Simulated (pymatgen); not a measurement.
# Powder pattern of YbNi₂B₂C

YbNi₂B₂C (space group I4/mmm, No. 139), with a = 3.585 Å and c = 10.018 Å (computed by DFT). The neutron powder pattern was calculated from the crystal structure from 0° to 75° for neutrons of 1.1545 Å (kinematic theory, the nuclei alone scatter, B factors of 0.8 to 1.7 Å²). Lines under 0.5 % of the strongest are left out.

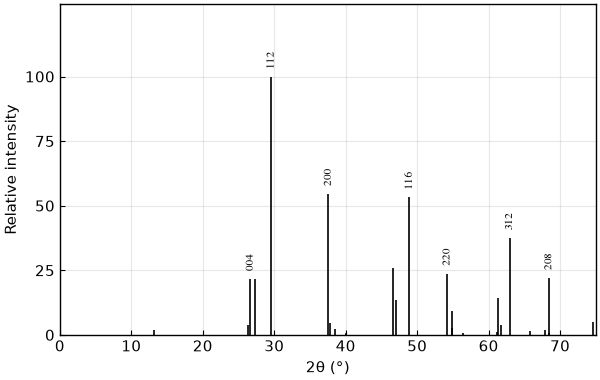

(112) dominates at 2θ = 29.57° (d = 2.262 Å). The next strongest, (200) at 37.57°, reaches 55 % of it. The lines (004) and (008) are orders of reflection by the same planes, stacked along the long c axis. For every line h + k + l is even: the cell is body-centred, and the other reflections cancel.

Measured cost: 1.7 s on 1 thread of Arm Neoverse V2, shared host (pymatgen, neutron powder pattern, YbNi2B2C).
